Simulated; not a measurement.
# SiGeH₃+ (singlet): correlated methods under varied settings

What do other methods and options give for SiGeH₃+ (singlet) at this geometry, and how long do they take?

The runs use an electronic-structure code, Gaussian basis; the settings change from run to run.

20 further runs of the same task are left out: 9 that didn't finish, 11 set aside as unsound or not needed.

### 1 What is computed

The geometry is a PBE0/def2-TZVP stationary point (not a proven minimum) of the parent state, kept for this charge and spin. No spin-orbit coupling is included. The filled d shell of Ge may be among the frozen orbitals whatever the setting's name suggests; the logs give the count.

5 atoms, charge 1, spin multiplicity 1.

Atoms are counted from 1 here; the program's logs count them from 0.

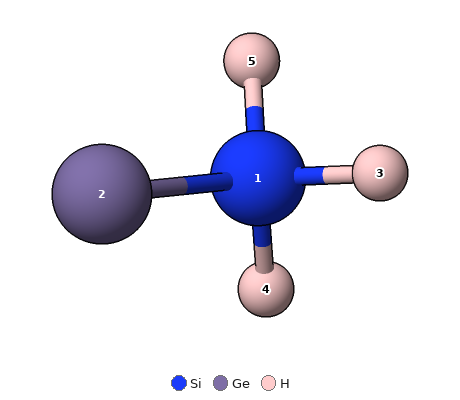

The structure; silicon blue, germanium purple, hydrogen pink; atoms are numbered from 1 in the order of the file.

As a file:

```
Si   -0.00594    0.00000    1.69288
Ge   -0.00147    0.00000   -0.74736
H     1.46172   -0.00003    1.99638
H    -0.59523    1.20428    2.34667
H    -0.59529   -1.20425    2.34667
```

### 2 CCSD(T)/def2-mTZVP

Input file in.yaml:

```yaml
crystal:
  periodic: [false, false, false]
  atoms:
    - {symbol: Si, position_ang: [-0.005941, 0.000000, 1.692878]}
    - {symbol: Ge, position_ang: [-0.001466, 0.000000, -0.747359]}
    - {symbol: H, position_ang: [1.461722, -0.000031, 1.996378]}
    - {symbol: H, position_ang: [-0.595235, 1.204279, 2.346671]}
    - {symbol: H, position_ang: [-0.595286, -1.204254, 2.346671]}
basis:
  gaussian: {orbitals: def2-mTZVP}
total_charge: 1
magnetization: {spin_polarized: false}
hamiltonian: {xc: {name: PBE}}
correlation: {method: ccsd_t, electrons: outside_noble_gas}
```

Started as:

```
dft run in.yaml --threads 1 --pin off --events-out ev --progress --plain --max-ram 2393MiB
```

The program printed (excerpt; [...] marks lines left out):

```text
Functional definition: PBE
  name "PBE"
  cite "Perdew, Burke & Ernzerhof, Phys. Rev. Lett. 77, 3865 (1996) doi:10.1103/PhysRevLett.77.3865"
  parent pbe
[...]
630 factors; integrals over basis functions are off by at most 7.6e-4 eV
[...]
mean field -64422.44333447 eV, -2367.4811254414 hartree, gradient 1.1e-6 eV, S^2 0.000000; 1 other end points of the search recorded, 0 dependent functions left out
19 core orbitals not correlated: weight in the atoms' cores, before any rotation towards them, 0.999 or more for the frozen orbitals, at most 0.000 for the correlated occupied ones
reference -64373.54498243 eV, -2365.6841441483 hartree; 5, 5 occupied and 43, 43 virtual orbitals, 630 factors
second order -3.95404550 eV of doubles, -0.46856425 eV of singles
cycle   1  -4.85604235 eV  change   -4.5e-1 eV  update   8.4e-2
[...]
cycle  11  -5.19166435 eV  change   -5.6e-6 eV  update   1.1e-5
perturbative correction -0.15464195 eV, -0.0056829868 hartree
Total energy: -64378.89128873 eV, -2365.8806172810 hartree
```

Wall time 2 s (1 thread of Arm Neoverse V2, shared host).

From the report: correlation -5.3463 eV; T1 0.034; largest double amplitude 0.06. The orbitals are Kohn-Sham ones, so correlation energy and T1 don't compare with those on Hartree-Fock orbitals.

### 3 HF/def2-SVPD

in.yaml: that of step 2 with these lines changed.

```diff
@@ -9,6 +9,6 @@
 basis:
-  gaussian: {orbitals: def2-mTZVP}
+  gaussian: {orbitals: def2-SVPD, point_charges: [{charge: -1.00, position_ang: [6.370, -0.658, -0.596]}]}
 total_charge: 1
 magnetization: {spin_polarized: false}
-hamiltonian: {xc: {name: PBE}}
-correlation: {method: ccsd_t, electrons: outside_noble_gas}
+hamiltonian: {xc: hf}
+output: {forces: true, orbitals: {seedname: orbitals}}
```

Launched as before.

The program printed (excerpt; [...] marks lines left out):

```text
Functional definition: HF
  name "HF"
  cite "Fock, Z. Phys. 61, 126 (1930) doi:10.1007/BF01340294"
  parent pbe
[...]
833 factors; integrals over basis functions are off by at most 1.0e-3 eV
[...]
mean field -64367.51966353 eV, -2365.4627177629 hartree, gradient 7.9e-5 eV, S^2 0.000000; 0 other end points of the search recorded, 0 dependent functions left out
[...]
reference -64367.51966353 eV, -2365.4627177629 hartree; 24, 24 occupied and 62, 62 virtual orbitals, 833 factors
Total energy: -64367.51966353 eV, -2365.4627177629 hartree
Atom 0 at    -0.005941     0.000000     1.692878 Å, force     0.599455    -0.024485     2.139171 eV/Å
Atom 1 at    -0.001466     0.000000    -0.747359 Å, force     0.138024    -0.024380    -0.602720 eV/Å
Atom 2 at     1.461722    -0.000031     1.996378 Å, force    -0.196041     0.003623    -0.365040 eV/Å
Atom 3 at    -0.595235     1.204279     2.346671 Å, force    -0.094286    -0.018917    -0.597193 eV/Å
Atom 4 at    -0.595286    -1.204254     2.346671 Å, force    -0.091931     0.027928    -0.594766 eV/Å
Dipole moment:     0.080333    -0.013970    -0.275780 e Å
```

Wall time 0.99 s (1 thread of Arm Neoverse V2, shared host).

### 4 CCSD/6-31G

in.yaml: that of step 3 with these lines changed.

```diff
@@ -9,6 +9,6 @@
 basis:
-  gaussian: {orbitals: def2-SVPD, point_charges: [{charge: -1.00, position_ang: [6.370, -0.658, -0.596]}]}
+  gaussian: {orbitals: 6-31G}
 total_charge: 1
-magnetization: {spin_polarized: false}
-hamiltonian: {xc: hf}
-output: {forces: true, orbitals: {seedname: orbitals}}
+magnetization: {spin_polarized: true, initial_magnetization: 0}
+hamiltonian: {xc: {name: PBE0}}
+correlation: {method: ccsd, electrons: outside_noble_gas}
```

The command is unchanged.

The program printed (excerpt; [...] marks lines left out):

```text
Functional definition: PBE0
  name "PBE0"
  cite "Adamo & Barone, J. Chem. Phys. 110, 6158 (1999) doi:10.1063/1.478522"
  cite "Perdew, Burke & Ernzerhof, Phys. Rev. Lett. 77, 3865 (1996) doi:10.1103/PhysRevLett.77.3865"
  parent pbe
[...]
486 factors; integrals over basis functions are off by at most 2.9e-4 eV
[...]
mean field -64413.99067272 eV, -2367.1704958515 hartree, gradient 2.8e-6 eV, S^2 0.000000; 4 other end points of the search recorded, 0 dependent functions left out
19 core orbitals not correlated: weight in the atoms' cores, before any rotation towards them, 0.999 or more for the frozen orbitals, at most 0.000 for the correlated occupied ones
reference -64363.67641204 eV, -2365.3214808755 hartree; 5, 5 occupied and 24, 24 virtual orbitals, 486 factors
second order -2.48941246 eV of doubles, -0.19444228 eV of singles
cycle   1  -3.18924350 eV  change   -5.2e-1 eV  update   7.4e-2
[...]
cycle  11  -3.49068855 eV  change   -3.1e-7 eV  update   8.1e-6
Total energy: -64367.16710059 eV, -2365.4497613138 hartree
```

Run time: 2.7 s. Hardware: 1 thread of Arm Neoverse V2, shared host.

From the report: ⟨S²⟩ of the determinant 0.000 (pure singlet: 0.00); correlation -3.4907 eV; T1 0.019; largest double amplitude 0.07. The orbitals are Kohn-Sham ones, so correlation energy and T1 don't compare with those on Hartree-Fock orbitals.

### 5 CCSD(T)/cc-pVDZ

in.yaml: that of step 4 with these lines changed.

```diff
@@ -9,6 +9,7 @@
 basis:
-  gaussian: {orbitals: 6-31G}
+  gaussian: {orbitals: cc-pVDZ}
 total_charge: 1
-magnetization: {spin_polarized: true, initial_magnetization: 0}
-hamiltonian: {xc: {name: PBE0}}
-correlation: {method: ccsd, electrons: outside_noble_gas}
+magnetization: {spin_polarized: false}
+hamiltonian: {xc: {name: B3LYP}}
+correlation: {method: ccsd_t, electrons: all, diis_vectors: 4}
+output: {forces: true}
```

Same command.

The program printed (excerpt; [...] marks lines left out):

```text
Functional definition: B3LYP
  name "B3LYP"
  cite "Stephens, Devlin, Chabalowski & Frisch, J. Phys. Chem. 98, 11623 (1994) doi:10.1021/j100096a001"
  cite "Becke, Phys. Rev. A 38, 3098 (1988) doi:10.1103/PhysRevA.38.3098"
  cite "Lee, Yang & Parr, Phys. Rev. B 37, 785 (1988) doi:10.1103/PhysRevB.37.785"
  cite "Vosko, Wilk & Nusair, Can. J. Phys. 58, 1200 (1980) doi:10.1139/p80-159"
[...]
640 factors; integrals over basis functions are off by at most 1.2e-3 eV
[...]
mean field -64436.27438140 eV, -2367.9894070408 hartree, gradient 4.2e-6 eV, S^2 0.000000; 1 other end points of the search recorded, 0 dependent functions left out
reference -64373.38443141 eV, -2365.6782440071 hartree; 24, 24 occupied and 36, 36 virtual orbitals, 640 factors
second order -5.40280788 eV of doubles, -0.45329298 eV of singles
cycle   1  -6.30568581 eV  change   -4.6e-1 eV  update   8.2e-2
[...]
cycle  14  -6.65959103 eV  change    3.0e-6 eV  update   2.0e-6
perturbative correction -0.20835484 eV, -0.0076568991 hartree
[...]
Total energy: -64380.25237728 eV, -2365.9306363626 hartree
Atom 0 at    -0.005941     0.000000     1.692878 Å, force     0.174322    -0.000004     1.383346 eV/Å
Atom 1 at    -0.001466     0.000000    -0.747359 Å, force    -0.061735     0.000001    -0.338169 eV/Å
Atom 2 at     1.461722    -0.000031     1.996378 Å, force     0.084452    -0.000002    -0.275634 eV/Å
Atom 3 at    -0.595235     1.204279     2.346671 Å, force    -0.098516     0.154767    -0.384772 eV/Å
Atom 4 at    -0.595286    -1.204254     2.346671 Å, force    -0.098523    -0.154763    -0.384772 eV/Å
Dipole moment:    -0.053605     0.000001    -0.246859 e Å
```

Run time: 25 s. Hardware: 1 thread of Arm Neoverse V2, shared host; peak memory 0.37 GiB.

From the report: correlation -6.8679 eV; T1 0.011; largest double amplitude 0.06. The orbitals are Kohn-Sham ones, so correlation energy and T1 don't compare with those on Hartree-Fock orbitals.

### 6 The runs in one table

```csv
level,correlated,functions,energy (eV),time
CCSD(T)/def2-mTZVP (on PBE orbitals),outside noble gas,67,-64378.8913,2 s
HF/def2-SVPD (beside a point charge),,86,-64367.5197,0.99 s
CCSD/6-31G (on PBE0 orbitals),outside noble gas,48,-64367.1671,2.7 s
CCSD(T)/cc-pVDZ (on B3LYP orbitals),all,60,-64380.2524,25 s
```

### 7 Summary of results

| quantity | value |
| --- | --- |
| runs | 4 |
| quickest | HF/def2-SVPD (beside a point charge), 0.99 s |
| slowest | CCSD(T)/cc-pVDZ (on B3LYP orbitals), 25 s |

Total energies in different bases, with other cores or another treatment of relativity can't be set against each other. CCSD(T)/cc-pVDZ (on B3LYP orbitals) took 25 times as long as HF/def2-SVPD (beside a point charge); the jobs differ in more than the method.
